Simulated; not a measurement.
# NaF (Fm-3m): H_i (bond centre, by F), q = +1

Aim: the structure, spin and electronic states of H_i (bond centre, by F) in NaF (Fm-3m) with charge +1. The model is a cell of 54 host atoms with 1 H put in.

Calculated with an electronic-structure code; plane-wave PAW DFT, PBEsol, HSE06 and PBE0 form with 0.526 exact exchange; relaxation and single points of a defect supercell at fixed charge in a uniform background.

## (1) Set-up

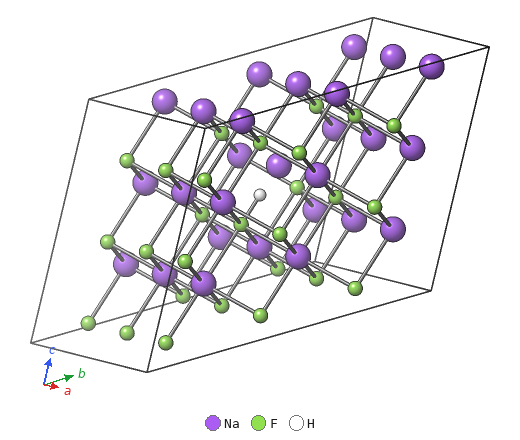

The cell as given, slightly off an axis (sodium purple, fluorine green, hydrogen white).

The cell holds 55 atoms: 27 Na, 27 F and 1 H. Cell: a = 9.816 Å, b = 9.816 Å, c = 9.816 Å, α = 60.0°, β = 60.0°, γ = 60.0°. It derives from NaF (space group Fm-3m). Nearest the centre at fractional (0.417, 0.583, 0.583): H55 at 0.00 Å, F28 at 1.16 Å, Na35 at 1.16 Å, F34 at 2.59 Å, F30 at 2.59 Å, F12 at 2.59 Å, F16 at 2.59 Å, Na29 at 2.59 Å. The cell carries charge +1.

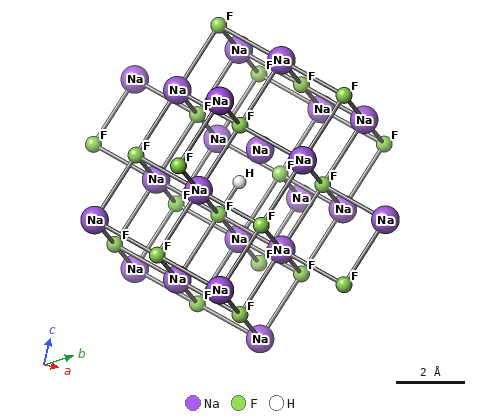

The atoms within 5 Å of the centre.

Coordinates:

```xyz
55
Lattice="0.0000 6.9412 6.9412 6.9412 0.0000 6.9412 6.9412 6.9412 0.0000" Properties=species:S:1:pos:R:3 pbc="T T T"
Na    0.0000    0.0000    0.0000
F     2.3138    2.3138    2.3138
Na    2.3137    2.3137    0.0000
F     4.6275    4.6275    2.3138
Na    4.6275    4.6275    0.0000
F     6.9412    6.9412    2.3138
Na    2.3137    0.0000    2.3137
F     4.6275    2.3138    4.6275
Na    4.6274    2.3137    2.3137
F     6.9412    4.6275    4.6275
Na    6.9412    4.6275    2.3137
F     9.2550    6.9412    4.6275
Na    4.6275    0.0000    4.6275
F     6.9412    2.3138    6.9412
Na    6.9412    2.3137    4.6275
F     9.2550    4.6275    6.9412
Na    9.2550    4.6275    4.6275
F    11.5687    6.9412    6.9412
Na    0.0000    2.3137    2.3137
F     2.3138    4.6275    4.6275
Na    2.3137    4.6274    2.3137
F     4.6275    6.9412    4.6275
Na    4.6275    6.9412    2.3137
F     6.9412    9.2550    4.6275
Na    2.3137    2.3137    4.6274
F     4.6275    4.6275    6.9412
Na    4.6274    4.6274    4.6274
F     6.9412    6.9412    6.9412
Na    6.9412    6.9412    4.6274
F     9.2550    9.2550    6.9412
Na    4.6275    2.3137    6.9412
F     6.9412    4.6275    9.2550
Na    6.9412    4.6274    6.9412
F     9.2550    6.9412    9.2550
Na    9.2550    6.9412    6.9412
F    11.5687    9.2550    9.2550
Na    0.0000    4.6275    4.6275
F     2.3138    6.9412    6.9412
Na    2.3137    6.9412    4.6275
F     4.6275    9.2550    6.9412
Na    4.6275    9.2550    4.6275
F     6.9412   11.5687    6.9412
Na    2.3137    4.6275    6.9412
F     4.6275    6.9412    9.2550
Na    4.6274    6.9412    6.9412
F     6.9412    9.2550    9.2550
Na    6.9412    9.2550    6.9412
F     9.2550   11.5687    9.2550
Na    4.6275    4.6275    9.2550
F     6.9412    6.9412   11.5687
Na    6.9412    6.9412    9.2550
F     9.2550    9.2550   11.5687
Na    9.2550    9.2550    9.2550
F    11.5687   11.5687   11.5687
H     8.0981    6.9412    6.9412
```

Known beforehand: the electronic dielectric constant, 1.90, and the static one, 5.29, computed on the host (DFPT, PBEsol).

The cell's shortest repeat is 9.8 Å.

## (2) Geometry, PBEsol

Random displacements of about 0.05 Å break the site symmetry at the start, so that the relaxation can reach a distorted minimum if there is one. Forces are taken at one point at (¼, ¼, ¼). The cell holds 1 electron fewer than the neutral one, with a uniform background that keeps it neutral on the whole.

Input file qp1.relax/input.yaml:

```yaml
crystal:
  lattice:
    - [0.0, 2.31374787, 2.31374787]
    - [2.31374787, 0.0, 2.31374787]
    - [2.31374787, 2.31374787, 0.0]
  atoms:
    - { symbol: Na, position: [0.0, 0.0, 0.0] }
    - { symbol: F, position: [0.5, 0.5, 0.5] }
  supercell: [3, 3, 3]
  defects:
    - { interstitial: { symbol: H, position: [0.416667, 0.583333, 0.583333] } }
total_charge: 1
basis:
  ecutwfc: 420
  xc_grid: 2
hamiltonian:
  xc: pbesol
kpoints:
  mp_grid: { grid: [1, 1, 1], shift: [0.25, 0.25, 0.25] }
scf:
  occupations: { method: fixed }
  max_iter: 100
output:
  forces: true
  charged_corrections:
    epsilon: 1.9
    static_epsilon: 5.29
    defect_position: [0.416667, 0.583333, 0.583333]
relax:
  f_tol: 0.02
  max_steps: 60
  random_displacement: { amplitude: 0.05, seed: 9229 }
checkpoint:
  write: "../qp1.relax.run"
  compress: false
  write_wavefunctions: true
  write_every: 100000
```

The run is started by

```bash
> dft run input.yaml --threads 32 --pin off --max-ram 84787MiB --backend cuda --events-out ev --progress --plain --runs-dir out --max-vram 78GiB
```

Numbers of over 12 decimals in the logs are rounded to 6 here.

The program printed:

```text
[... repeated set-up lines and file paths are left out, and long positions are rounded to six places ...]
Engine: dft, aarch64-unknown-linux-gnu
Pseudopotentials: kind: paw
Pseudopotential: Na, paw, valence charge 9, recommended cutoff 420 eV (normal), Na.paw
Pseudopotential: F, paw, valence charge 7, recommended cutoff 420 eV (normal), F.paw
Pseudopotential: H, paw, valence charge 1, recommended cutoff 420 eV (normal), H.paw
Functional definition: PBEsol
  exchange = pbesol_x
  correlation = pbesol_c
device memory: the entry about to start is reckoned to put 3.2 GiB on a device that reports 167.5 GiB free (of which the cap on the GPU budget leaves the run 78.0 GiB)
GPU FFT provider: cuFFT
GPU libraries: cuBLAS 13.8.1, cuFFT 12.4.0, cuSOLVER 12.3.2
GPU matrix products: emulated (plane waves: as basis.precision tells), large ones in fixed point in workspaces of 1.00 GiB
Crystal: 55 atoms, lattice volume = 668.870 Å³
Basis set: ecut = 420 eV, 13107 PW (Γ), exchange–correlation on 144×144×144 points (8 copies of the dense FFT grid, shifted against one another)
Bands: 271, of which v1, the nominal top of the filled ones, is band 216 counted from 1 (215 counted from 0)
Symmetry: 1 space group operations
k-points: 1
Non-local potential: Na, projectors of the file, l = 0: 3, l = 1: 2, l = 2: 1
Non-local potential: F, projectors of the file, l = 0: 2, l = 1: 2, l = 2: 1
Non-local potential: H, projectors of the file, l = 0: 2, l = 1: 1
PAW form: soft (Blöchl's): semilocal exchange-correlation on the pseudo side does not see the compensation charge
PAW frozen core: Na, regenerated for the run's functional, and the local potential with it (the file was generated under x = pbe(κ = 0.804, μ = 0.219515), c = pbe(β = 0.066725))
PAW frozen core: F, regenerated for the run's functional, and the local potential with it (the file was generated under x = pbe(κ = 0.804, μ = 0.219515), c = pbe(β = 0.066725))
PAW one-centre angular grid: Na, 110 points (default); XC on 64 Gauss nodes
PAW one-centre angular grid: F, 110 points (default); XC on 64 Gauss nodes
PAW one-centre angular grid: H, 110 points (default); XC on 64 Gauss nodes
Initial density: superposition of atomic densities (neutral atoms scaled as one to the charged cell's electrons: chi_scale 0, normalization atom), corrected by the library's trained network
Initial wavefunctions: pseudopotential atomic-orbital guess
GPU buffer pool allocated for 373248 grid points (all kernels)
GPU transforms: local potential and band sums: pruned to the plane-wave sphere, on 72×72×72
Functional: x = pbesol(κ = 0.804, μ = 0.123457), c = pbesol(β = 0.046)
SCF iter   1: F=—  HF=-61545.993306 eV  |Δ(HF+E_count)|=         —  Δρ=1.54e-2  dr2=1.94e0  Hψ=680
preconditioner: auto → Resta (q_TF=auto, 2.537 Å⁻¹)  ε∞=2.4  [insulator: Δε(μ)=5.496 eV  Ē_g=23.292 eV  n_scr=168 (ndim 8)  ℏωp=27.9 eV  f_vac=0.110  ε∞_Penn≈2.4]
SCF iter   2: F=—  HF=-61545.341761 eV  |Δ(HF+E_count)|=   6.52e-1  Δρ=6.95e-3  dr2=4.74e-1  Hψ=481
SCF iter   3: F=—  HF=-61545.153161 eV  |Δ(HF+E_count)|=   1.89e-1  Δρ=3.40e-3  dr2=1.11e-1  Hψ=481
SCF iter   4: F=—  HF=-61545.107108 eV  |Δ(HF+E_count)|=   4.61e-2  Δρ=9.94e-4  dr2=6.00e-3  Hψ=481
SCF iter   5: F=—  HF=-61545.109502 eV  |Δ(HF+E_count)|=   2.39e-3  Δρ=4.78e-4  dr2=9.63e-4  Hψ=506
SCF iter   6: F=—  HF=-61545.109370 eV  |Δ(HF+E_count)|=   1.32e-4  Δρ=1.59e-4  dr2=1.11e-4  Hψ=438
SCF iter   7: F=-61545.109382 eV  HF=-61545.109376 eV  |Δ(HF+E_count)|=   6.47e-6  Δρ=3.53e-5  dr2=6.46e-6  Hψ=914
SCF 1 converged in 7 iterations: F = -61545.109382 eV  dr2 = 6.46e-6
  greatest PAW one-centre occupation: 1.008 electrons in one spin orbital (limit 2), on the Na atom at site 34 (counted from 0), in its partial waves of l = 1
relax step   1: F+E_penalty+E_count = -61545.10938181 eV  Δ(F+E_penalty+E_count) = +0.000e0 eV  max|allowed force component| = 1.201e1 eV/Å  Δτ_max = 0.0000 Å  (7 SCF iters, dr2 threshold 1.00e-5 eV, accepted)
[... the SCF cycles and remarks between the steps are left out from here to the last step ...]
relax step   2: F+E_penalty+E_count = -61547.15041535 eV  Δ(F+E_penalty+E_count) = -2.041e0 eV  max|allowed force component| = 8.818e0 eV/Å  Δτ_max = 0.1241 Å  (6 SCF iters, dr2 threshold 1.00e-4 eV, accepted)
relax step   3: F+E_penalty+E_count = -61547.81982048 eV  Δ(F+E_penalty+E_count) = -6.694e-1 eV  max|allowed force component| = 1.482e1 eV/Å  Δτ_max = 0.1814 Å  (6 SCF iters, dr2 threshold 1.00e-4 eV, accepted)
relax step   4: F+E_penalty+E_count = -61548.99600267 eV  Δ(F+E_penalty+E_count) = -1.176e0 eV  max|allowed force component| = 9.781e-1 eV/Å  Δτ_max = 0.1947 Å  (5 SCF iters, dr2 threshold 1.00e-4 eV, accepted)
relax step   5: F+E_penalty+E_count = -61549.19751984 eV  Δ(F+E_penalty+E_count) = -2.015e-1 eV  max|allowed force component| = 5.518e-1 eV/Å  Δτ_max = 0.2000 Å  (5 SCF iters, dr2 threshold 5.98e-5 eV, accepted)
relax step   6: F+E_penalty+E_count = -61549.33658389 eV  Δ(F+E_penalty+E_count) = -1.391e-1 eV  max|allowed force component| = 5.615e-1 eV/Å  Δτ_max = 0.2000 Å  (6 SCF iters, dr2 threshold 1.90e-5 eV, accepted)
relax step   7: F+E_penalty+E_count = -61549.51402778 eV  Δ(F+E_penalty+E_count) = -1.774e-1 eV  max|allowed force component| = 8.101e-1 eV/Å  Δτ_max = 0.1961 Å  (6 SCF iters, dr2 threshold 1.00e-4 eV, accepted)
relax step   8: F+E_penalty+E_count = -61549.78604170 eV  Δ(F+E_penalty+E_count) = -2.720e-1 eV  max|allowed force component| = 6.344e-1 eV/Å  Δτ_max = 0.1951 Å  (6 SCF iters, dr2 threshold 1.00e-4 eV, accepted)
relax step   9: F+E_penalty+E_count = -61550.07933986 eV  Δ(F+E_penalty+E_count) = -2.933e-1 eV  max|allowed force component| = 3.619e-1 eV/Å  Δτ_max = 0.2000 Å  (6 SCF iters, dr2 threshold 1.00e-4 eV, accepted)
relax step  10: F+E_penalty+E_count = -61550.12249228 eV  Δ(F+E_penalty+E_count) = -4.315e-2 eV  max|allowed force component| = 3.304e-2 eV/Å  Δτ_max = 0.1466 Å  (5 SCF iters, dr2 threshold 4.26e-5 eV, accepted)
relax step  11: F+E_penalty+E_count = -61550.12250413 eV  Δ(F+E_penalty+E_count) = -1.185e-5 eV  max|allowed force component| = 3.434e-2 eV/Å  Δτ_max = 0.0000 Å  (4 SCF iters, accepted)
relax step  12: F+E_penalty+E_count = -61550.12346204 eV  Δ(F+E_penalty+E_count) = -9.579e-4 eV  max|allowed force component| = 2.167e-2 eV/Å  Δτ_max = 0.0297 Å  (7 SCF iters, accepted)
SCF iter   1: F=—  HF=-61550.120814 eV  |Δ(HF+E_count)|=         —  Δρ=5.30e-4  dr2=5.13e-4  Hψ=556
SCF iter   2: F=—  HF=-61550.120693 eV  |Δ(HF+E_count)|=   1.21e-4  Δρ=2.68e-4  dr2=1.25e-4  Hψ=402
SCF iter   3: F=—  HF=-61550.120663 eV  |Δ(HF+E_count)|=   2.98e-5  Δρ=8.09e-5  dr2=2.37e-5  Hψ=376
SCF iter   4: F=—  HF=-61550.123561 eV  |Δ(HF+E_count)|=   2.90e-3  Δρ=1.10e-5  dr2=6.03e-7  Hψ=416
SCF iter   5: F=—  HF=-61550.123561 eV  |Δ(HF+E_count)|=   1.03e-7  Δρ=5.32e-6  dr2=1.15e-7  Hψ=788
SCF iter   6: F=-61550.123561 eV  HF=-61550.123561 eV  |Δ(HF+E_count)|=   2.34e-8  Δρ=1.52e-6  dr2=9.67e-9  Hψ=768
SCF 13 converged in 6 iterations: F = -61550.123561 eV  dr2 = 9.67e-9
relax step  13: F+E_penalty+E_count = -61550.12356068 eV  Δ(F+E_penalty+E_count) = -9.863e-5 eV  max|allowed force component| = 1.353e-3 eV/Å  Δτ_max = 0.0077 Å  (6 SCF iters, accepted)
NSCF: frozen V_eff on 1 k-points
the band table was solved once a step of the walk had ended and its energy, with any forces and stress, was formed, with the checks that follow a solve (1176 applications of the Hamiltonian). They found nothing against the state; [...]
SCF converged after 6 iterations
Free energy (F): -61550.123561 eV
Harris-Foulkes:  -61550.123561 eV  (|F-HF|=3.13e-10)
Internal energy: -61550.123561 eV  (E = F + TS)
E sigma→0 (E₀):  -61550.123561 eV
Fermi energy:    1.043643 eV
--- Per-component energies (eV) ---
  E_band       = -6275.365306
  E_kinetic    = 8877.726134
  E_local      = -45770.402827  (includes V_loc(G=0)·N_el)
  E_nonlocal   = 5125.727946
  E_hartree    = 16217.699918
  E_xc         = -3191.137346
  E_vxc        = -4119.712479  (∫ρ·V_xc dr)
  E_paw        = -12069.845608  (= ΣΔE_a)
  E_vpaw       = -2824.163360  (= ΣTr[D̂ρ^β])
  E_aug_tail   = 0.053196  (compensation charges beyond the density's cutoff)
  E_ewald      = -30742.567658
  E_core_change = 2.622683  (= ΣΔE_core)
  E_smearing   = -0.000000  (= −TS)
  E_closure    = 0.000000  (closes the sum)
  E_deformation_potential = 13.034206  (in the stress; not in F)
  Σ components = -61550.123561   (vs F -61550.123561, Δ=0.00e0)
--- Forces (eV/Å), atoms counted from 1 ---
  atom   1  Na    -0.00003048    -0.00005151    -0.00001968
  atom   2  F     -0.00009404    -0.00010833     0.00003309
  [... 4 atoms left out ...]
  [... 49 more lines of this table ...]
  max |Σ_I F_I| component: 8.63e-5 eV/Å
--- Charged-cell corrections in eV (Makov–Payne, q = +1.000 e, ε = 5.290) ---
  F (periodic)     = -61550.123561  (uncorrected; the corrections below are reported, never added to it)
  E_corr1          = +0.449495  (monopole, q²α_M/2εL)
  F Makov-Payne    = -61549.674065  (F + E_corr1; no measured alignment; for a localised charge, not one spread in a band: unchecked)
  no potential alignment in this run, which stands beside a crystal: run the host's input off dft write-host-input, and read the two finished runs by dft place-levels (neither reads a slab, a wire or a sheet, whose cell leaves a vacuum)
--- Band table (eV) ---
  k-point 0: bands = ["-46.0156", "-46.0150", "-45.8705", "-45.8691", "-45.8671", "-45.8658", "-45.7626", "-45.7402", "-45.7401", [... rest cut ...]
--- Relaxed structure (13 steps of the walk, 13 accepted, 0 SCFs on fresh bases) ---
  F+E_penalty+E_count = -61550.12356068 eV   max|allowed force component| = 1.353e-3 eV/Å
  atoms:
    - { symbol: Na, position: [-0.001337, 0.002376, 0.002916] }
    - { symbol: F, position: [0.166185, 0.169898, 0.161567] }
    [... 4 atoms left out ...]
  [... 49 more lines of this table ...]
```

Run time: 5.8 s. Hardware: 1 × NVIDIA GB200 with 32 threads of Arm Neoverse V2, shared host; peak memory 1.3 GiB.

Step by step:

```
step  energy less that of the first step (eV)  largest force component (eV/Å)
   1                                   0.0000                         12.0098
   2                                  -2.0410                          8.8181
   3                                  -2.7104                         14.8161
   4                                  -3.8866                          0.9781
   5                                  -4.0881                          0.5518
   6                                  -4.2272                          0.5615
   7                                  -4.4046                          0.8101
   8                                  -4.6767                          0.6344
   9                                  -4.9700                          0.3619
  10                                  -5.0131                          0.0330
  11                                  -5.0131                          0.0343
  12                                  -5.0141                          0.0217
  13                                  -5.0142                          0.0014
```

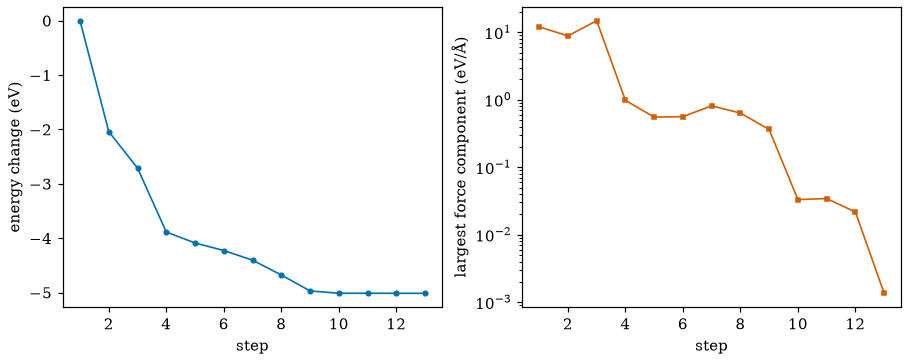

Energy and largest force along the relaxation.

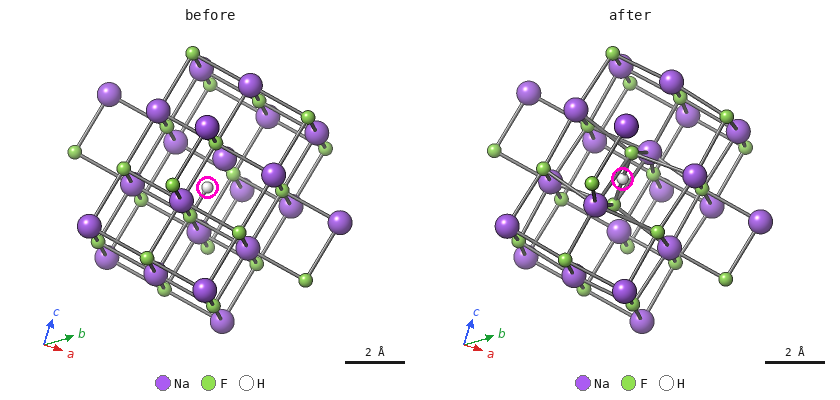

Before and after: the atoms that start within 5 Å of the centre. H55, which moves most, is ringed if it is among them.

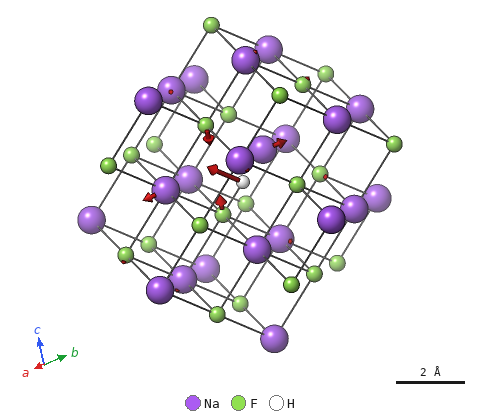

Displacements in the relaxation from the typed sites near the centre, exaggerated, the mean shift taken out; the longest in the cell stands for 1.13 Å.

The atoms that moved most (Å, from the sites as typed, ahead of the random displacement, the mean shift of all atoms taken out):

```
atom      dx      dy      dz  length
 H55  -0.001   1.134   0.000   1.134
 F30  -0.344  -0.365  -0.001   0.502
 F28   0.341   0.320   0.001   0.468
Na35   0.284  -0.305   0.000   0.417
Na47  -0.284   0.263   0.000   0.387
 F16  -0.007  -0.106   0.000   0.106
Na33   0.015  -0.105   0.000   0.106
Na31   0.085  -0.036   0.000   0.092
```

The largest force component ends at 0.0014 eV/Å, within the tolerance of 0.02 eV/Å. The energy fell by 5.01 eV, counted from the randomly displaced start.

Neighbours of H55 at the end:

```
atom  distance (Å)
 F28         1.151
 F30         1.152
Na47         2.038
Na35         2.038
 F24         2.827
 F12         2.827
 F34         2.827
 F46         2.827
Na51         2.859
Na29         2.859
Na25         2.861
Na53         2.861
```

Among the atoms that came to bonding distance: F30–H55 1.15 Å (from 2.59).

(Continued in part 2 of 2.)

[Logs are printed without paths, hosts, clocks, repeated set-up lines and the standing remarks that a program may print on its own settings, such as how far it seeks lower states.]

[Hosts, paths, dates, database ids (printed as entryN), source tags and the programs' standing remarks are cut or masked in the printed files.]

[A defect's name tells the site on which it was built; relaxed atoms can leave that site.]

[For some hosts the program warned that the k-mesh of the response run may be too coarse for force constants and the static dielectric constant; such warnings are not shown here.]
